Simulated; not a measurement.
# How the atoms sit in Mo₅As₄

Mo₅As₄, tetragonal, space group I4/m (No. 87), with a = 9.673 Å and c = 3.291 Å. This is the relaxed structure, by PBE.

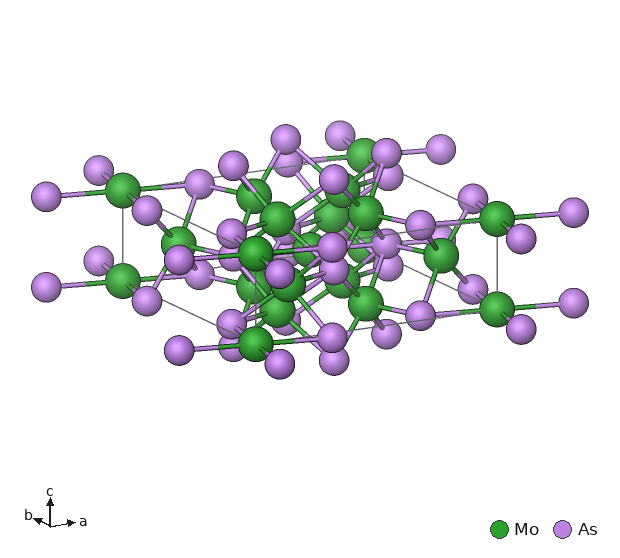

Thin lines mark the conventional cell. Atoms beyond the cell are drawn where they complete the neighbours of those inside.

Of the 10 Mo atoms in the cell, 8 have five As neighbours, three at 2.51–2.52 Å and two at 2.68 Å, at the corners of a distorted square pyramid. The other 2 have four As neighbours, 2.82 Å away, in a flat square. Each As is bound to six Mo. The bonds link all atoms into one three-dimensional net.

With 2 formula units in a cell of 308.0 Å³ the density is 8.41 g/cm³. The run says nothing on whether this crystal structure is the stable one.

Cost of the run (cell relaxation, PBE, Mo5As4, 9 atoms, k-mesh 12×12×12, cutoff 420 eV): 5 min of wall time on 1 thread of Intel Xeon 6975P-C (Granite Rapids), shared host.
